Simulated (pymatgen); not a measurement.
# X-ray and neutron powder patterns of LiB

LiB, orthorhombic, space group Imma (No. 74); a = 3.079 Å, b = 6.224 Å and c = 5.665 Å (computed by DFT). The two patterns below are simulations from the same structure, for X-rays of 0.4592 Å and neutrons of 1.5402 Å (without magnetic scattering). The axis d doesn’t depend on the wavelength, so lines of the same planes stand at the same place.

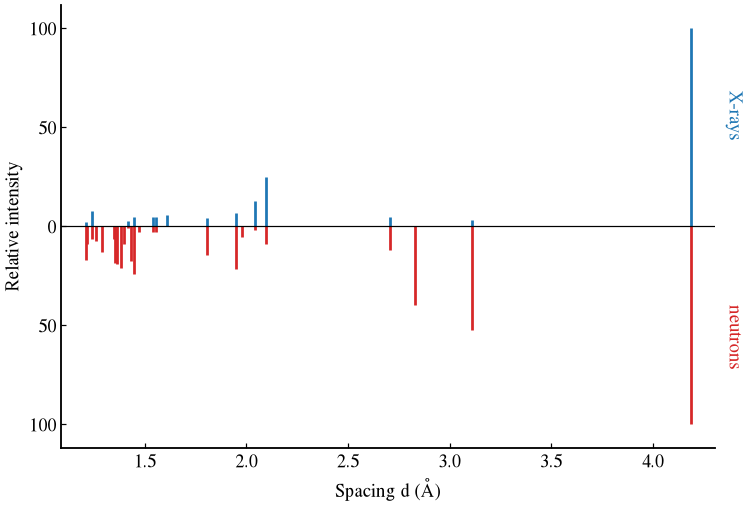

(011), at d = 4.189 Å, is the strongest line with both in the range shown. (020) goes from 3 % with X-rays to 52 % with neutrons. X-rays scatter from electrons, so B with 5 of them outweighs Li with 3, and the atoms' scattering falls off towards small d. Neutrons scatter from nuclei, without such a fall-off, and with scattering lengths that have nothing to do with the number of electrons: 5.3 fm for B and −1.9 fm for Li. The negative sign of Li means a phase opposite to that of the other nuclei. The X-ray pattern was computed with B factors of 0.7 to 0.8 Å², the neutron pattern with B factors of 0.6 to 0.7 Å². Both patterns are scaled to their strongest line in the range shown; lines under about 2 % are missing. Whether LiB takes this structure at room conditions isn't tested here.

What the underlying runs cost (pymatgen, LiB), all on 1 thread of Arm Neoverse N1, shared host:

| run | wall time |
| --- | --- |
| X-ray powder pattern | 3.1 s |
| neutron powder pattern | 2.1 s |
